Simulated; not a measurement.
# Optical spectrum of MgTe, level by level, part 2 of 2

How far do the settings move the optical read-outs of MgTe?

DFT, PBE, plane-wave PAW, default files, scalar-relativistic, independent-particle optical response without local fields.

So far, electronic dielectric constant ε∞, mean over x, y and z (by symmetry where fewer were run): step 2 (spectrum) 6.08.

In doubt: masses and optical values from hybrid runs of this build are listed as unsure, which bears on optical spectra.

### 6. Spin-orbit coupling

Spin-orbit coupling splits p, d and f bands, most on heavy atoms, and doubles the states to solve for.

This step: DFT, PBE, plane-wave PAW, default files, with spin-orbit coupling, independent-particle optical response without local fields.

File input.yaml:

```yaml
crystal:
  lattice:
    - [4.52, 0.0, 0.0]
    - [-2.26, 3.9144348251, 0.0]
    - [0.0, 0.0, 7.33]
  atoms:
    - { symbol: Te, position: [0.6666666667, 0.3333333333, 0.885] }
    - { symbol: Te, position: [0.3333333333, 0.6666666667, 0.385] }
    - { symbol: Mg, position: [0.6666666667, 0.3333333333, 0.5] }
    - { symbol: Mg, position: [0.3333333333, 0.6666666667, 0.0] }
kpoints:
  mp_grid: { grid: [6, 6, 3] }
scf:
  occupations: { method: fixed }
hamiltonian:
  xc: pbe
  pseudopotentials: { kind: paw_fr }
magnetization:
  noncollinear: true
  spin_orbit: true
output:
  optics:
    e_range: [0, 20]
    de: 0.05
    sigma: 0.1
    nscf_kmesh: { grid: [9, 9, 4] }
    bands: { spectra_wanted_up_to: 20 }
```

The run is started by

```bash
> dft run input.yaml --threads 4 --pin off --max-ram 8192MiB --backend cpu --events-out ev --progress --plain --runs-dir out
```

Numbers of over 12 decimals in the logs are rounded to 6 here.

Log:

```text
[...]
Crystal: 4 atoms, lattice volume = 129.691 Å³
Basis set: ecut = 420 eV, 2539 PW (Γ)
Bands: 64, of which v1, the nominal top of the filled ones, is band 52 counted from 1 (51 counted from 0)
[...]
k-points: 14 of 108 (time reversal used)
[...]
SCF 1 converged in 11 iterations: F = -17816.465963 eV  dr2 = 1.16e-12
[...]
SCF converged after 11 iterations
Magnetization: |M| = 0.0000 μB,  M = (+0.0000, +0.0000, +0.0000) μB
[...]
Free energy (F): -17816.465963 eV
[...]
Fermi energy:    5.046634 eV
[...]
(head of the table of spectra)
# eps_inf(xx yy zz) = 6.063164 6.063164 6.205038
# eps_inf_bands = all
# eps_inf_summed_bands(xx yy zz) = 6.023351 6.023351 6.165563
# eps_inf_completed(xx yy zz) = 6.063164 6.063164 6.205038
# k_sum = mesh_cells
# eps2_relative_error = 0.0009
# eps_inf_relative_error = 0.0037
# f_sum_n_eff(xx yy zz) = 28.503362 28.503362 28.650719 of n_electrons = 52.000000
# f_sum_n_eff_momentum_only(xx yy zz) = 16.280115 16.280115 16.306749
# n_bands = 169
# n_bands_set_by = photon_energy
# valid_up_to_ev = 28.370149
# evaluated_top_ev = 106.000000
# all_electron_strengths = true
# band_completion = completed
# lanczos_steps = 6
# wanted_up_to_ev = 20.000000
# change_inside_cells = 0.0004 (estimated)
```

Wall time 13 min (4 threads of AMD EPYC 7R13 (Zen 3), shared host); peak memory 3.6 GiB; 39 min of CPU time.

Numbers from this step:

- electronic dielectric constant ε∞, mean over x, y and z (by symmetry where fewer were run): 6.110
- main peak of Im epsilon, first axis: 4.545 eV
- centre of weight of the strongest loss peak in the window: 14.12 eV
- photocurrent from vertical transitions in a film 500 nm thick on a perfect mirror (two passes), AM1.5G, no front reflection, all carriers collected: 6.332 mA/cm²
- least direct gap on the mesh: 2.338 eV
- bands summed: 169
- spectra valid up to: 28.37 eV
- program's estimate of the k-sum error in Im epsilon: 0.09 %
- electrons in the f-sum: 28.50

The Im ε, E ∥ x or y has structure finer than the step of the table below, so its rows give means over 1 eV, whole bins alone (the curve runs from 0 to 20 eV). Peaks (eV: height): base run 4.5: 21.4; spin-orbit coupling 4.5: 20.0.

The runs together, line E ∥ x or y. Im ε, E ∥ x or y against photon energy; means over each step:

| photon energy (eV) | base run | spin-orbit coupling |
| --- | --- | --- |
| 1 | 0 | 0 |
| 2 | 0 | 0.0199 |
| 3 | 0.586 | 0.775 |
| 4 | 7.67 | 8.04 |
| 5 | 13.2 | 12.7 |
| 6 | 8.73 | 8.57 |
| 7 | 5.30 | 5.28 |
| 8 | 2.73 | 2.75 |
| 9 | 1.45 | 1.49 |
| 10 | 0.869 | 0.881 |
| 11 | 0.531 | 0.543 |
| 12 | 0.428 | 0.430 |
| 13 | 0.458 | 0.461 |
| 14 | 0.343 | 0.341 |
| 15 | 0.341 | 0.349 |
| 16 | 0.257 | 0.260 |
| 17 | 0.196 | 0.199 |
| 18 | 0.157 | 0.161 |
| 19 | 0.130 | 0.131 |

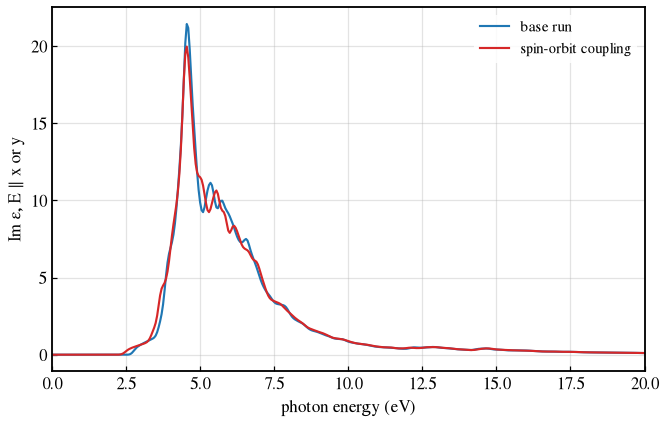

Im ε, E ∥ x or y against photon energy.

ε∞ goes from 6.08 to 6.11, the least direct gap goes from 2.56 to 2.34 eV, the onset goes from 2.74 to 2.50 eV and the main peak goes from 4.57 to 4.55 eV, at 12 times the base run's time.

### 7. Runs side by side

Times are for 4 threads of AMD EPYC 7R13 (Zen 3), shared host. Results by setting:

| no. | run | electronic dielectric constant ε∞, mean over x, y and z (by symmetry where fewer were run) | least direct gap on the mesh (eV) | time | memory (GiB) |
| --- | --- | --- | --- | --- | --- |
| 1 | spectrum | 6.075 | 2.561 | 64 s | 1.5 |
| 2 | base functional on a coarse mesh, 5×5×3 (k not converged) | 6.230 | 2.559 | 2.5 s | 0.45 |
| 3 | hybrid HSE06 (k not converged) | 5.054 | 3.427 | 3.6 min | 1.5 |
| 4 | functional LDA | 6.346 | 2.317 | 64 s | 1.6 |
| 5 | spin-orbit coupling | 6.110 | 2.338 | 13 min | 3.6 |

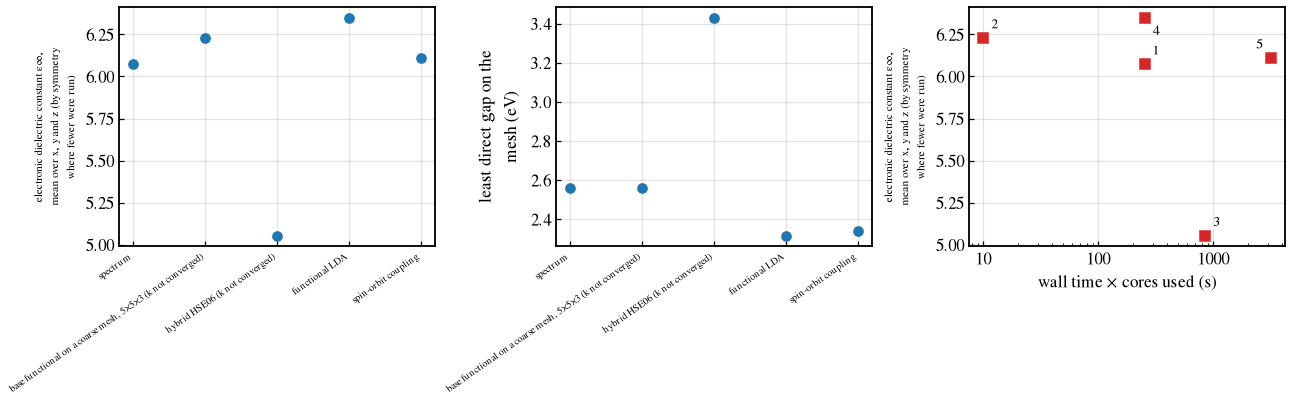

The series as plots; the last panel sets the first result against cost, with the runs numbered as in the table.

### 8. Results

| Item | Value |
| --- | --- |
| electronic dielectric constant ε∞, mean over x, y and z (by symmetry where fewer were run) (independent particles) | 6.08 |
| absorption onset, first axis (α over 10⁴ cm⁻¹, or the direct gap if that lies higher) | 2.74 eV |
| main peak of Im epsilon, first axis | 4.57 eV |
| centre of weight of the strongest loss peak in the window, first axis | 14.1 eV |
| photocurrent from vertical transitions in a film 500 nm thick on a perfect mirror (two passes), AM1.5G, no front reflection, all carriers collected | 3.78 mA/cm² |

**Reading.** ε∞ moves most in “hybrid HSE06, against base functional on a coarse mesh, 5×5×3” (-19 %) and “functional LDA” (+4 %). It changes by under 1 % in “spin-orbit coupling”. The absorption coefficient passes 10⁴ cm⁻¹ at 2.74 eV, inside the visible range. Across the runs of step 7 the electronic dielectric constant ε∞, mean over x, y and z (by symmetry where fewer were run) runs from 5.05 (hybrid HSE06 (k not converged)) to 6.35 (functional LDA), while the wall time spans a factor of 316. Excitons and phonon-assisted transitions are missing, and so are local fields; PBE gaps are as a rule too small, which pulls the onset down and ε∞ up. In the base run ε includes the program's bounded estimate of what the bands above those summed add. Spin-orbit coupling is left out of the base run although heavy atoms are present.

[Logs are printed without paths, hosts, clocks, repeated set-up lines and the standing remarks that a program may print on its own settings, such as how far it seeks lower states.]

[Hosts, paths, dates, database ids (printed as entryN), source tags and the programs' standing remarks are cut or masked in the printed files.]
